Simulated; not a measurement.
# CsCdF₃: crystal structure

CsCdF₃, cubic, space group Pm3̄m (No. 221), a = 4.553 Å. The picture shows the structure after relaxing cell and atoms with PBE.

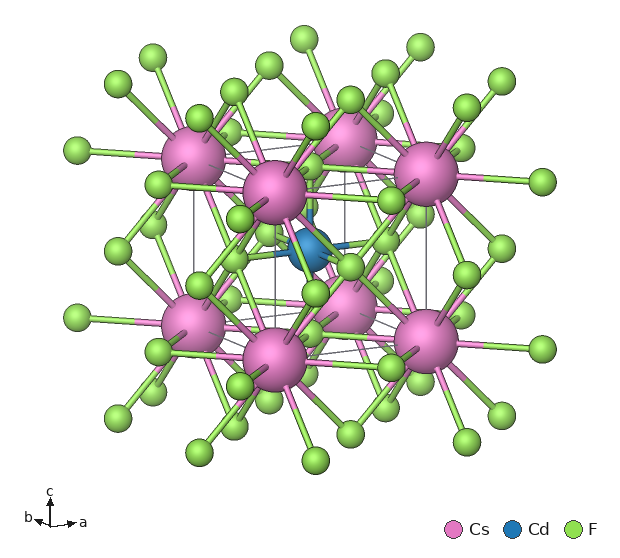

The frame is the conventional cell. Atoms beyond the cell are drawn where they complete the neighbours of those inside.

**By how many F atoms is Cs surrounded, and in which shape?** Twelve F, at the corners of a regular cuboctahedron, 3.22 Å away.

**How many F atoms surround each Cd, and how are they arranged?** Six F, at the corners of a regular octahedron, 2.28 Å away.

Run time: 8.2 s on 1 thread of Intel Xeon 6975P-C (Granite Rapids), shared host (cell relaxation, PBE, CsCdF3, 5 atoms, k-mesh 6×6×6, cutoff 420 eV).
